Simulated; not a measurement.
## SiH3Cl: single-point calculation

The run: single-point calculation of SiH3Cl. Method and program: RKS B2PLYP (frozen core)/def2-TZVPPD.

The geometry comes from this level: PBE0-D4/def2-TZVP.

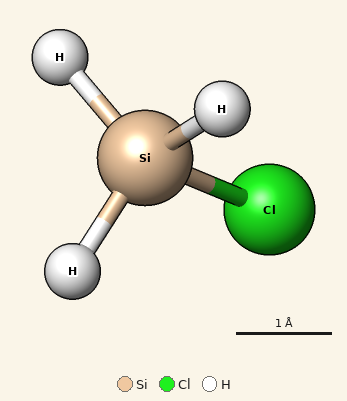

*The input geometry (ball-and-stick view, seen at a tilt).*

Bond lengths as drawn: Cl–Si 2.06 Å and H–Si 1.48 Å.

## Input
```yaml
crystal:
  periodic: [false, false, false]
  atoms:
    - {symbol: Si, position_ang: [-0.051971, 0.115120, 1.391857]}
    - {symbol: Cl, position_ang: [-1.846361, -0.189539, 0.424771]}
    - {symbol: H, position_ang: [0.547971, 1.373154, 0.897825]}
    - {symbol: H, position_ang: [0.830334, -1.042539, 1.131304]}
    - {symbol: H, position_ang: [-0.347978, 0.220553, 2.840231]}
basis:
  gaussian: {orbitals: "def2-TZVPPD.json"}
hamiltonian: {xc: {name: B2PLYP}}
```

Launch command:
```bash
dft run in.yaml --threads 4 --pin off --events-out ev --progress --plain --max-ram 9574MiB
```

## Output
```
Functional definition: B2PLYP
  name "B2PLYP"
  cite "Grimme, J. Chem. Phys. 124, 034108 (2006) doi:10.1063/1.2148954"
  cite "Becke, Phys. Rev. A 38, 3098 (1988) doi:10.1103/PhysRevA.38.3098"
  cite "Lee, Yang & Parr, Phys. Rev. B 37, 785 (1988) doi:10.1103/PhysRevB.37.785"
  parameter a = 0.53
  parameter c = 0.27
  exchange = (1 - a)*b88_x + a*exact_x
  correlation = (1 - c)*lyp_c + c*(mp2_os + mp2_ss)
841 factors; integrals over basis functions are off by at most 7.4e-4 eV
mean field evaluation 1: about -20440.8399 eV, gradient 9.8e0 eV
mean field evaluation 2: about -20440.9001 eV, gradient 1.0e1 eV
mean field evaluation 4: about -20441.1560 eV, gradient 1.2e0 eV
mean field evaluation 8: about -20441.1595 eV, gradient 8.2e-3 eV
mean field evaluation 16: about -20441.1595 eV, gradient 2.3e-6 eV
mean field -20441.15952363 eV, -751.1987569778 hartree, gradient 2.3e-6 eV, S^2 0.000000; 0 other end points of the search recorded, 0 dependent functions left out
10 core orbitals not correlated: weight in the atoms' cores, before any rotation towards them, 1.000 or more for the frozen orbitals, at most 0.000 for the correlated occupied ones
reference -20441.15968321 eV, -751.1987628422 hartree; 7, 7 occupied and 133, 133 virtual orbitals, 841 factors
second order -10.69499828 eV of doubles, -0.00000000 eV of singles
Total energy: -20444.04733274 eV, -751.3048820053 hartree
```

## Summary

| quantity | value |
| --- | --- |
| outcome | converged |
| total energy | −20444.0473 eV |
| mean-field energy | −20441.1597 eV |
| SCF solution under orbital rotations | stable |
| hardware | 4 threads of Arm Neoverse V1, 23 GiB of memory available, shared host |
| wall time | 1.6 s (CPU time 5.6 s) |
| peak memory | 0.52 GiB |
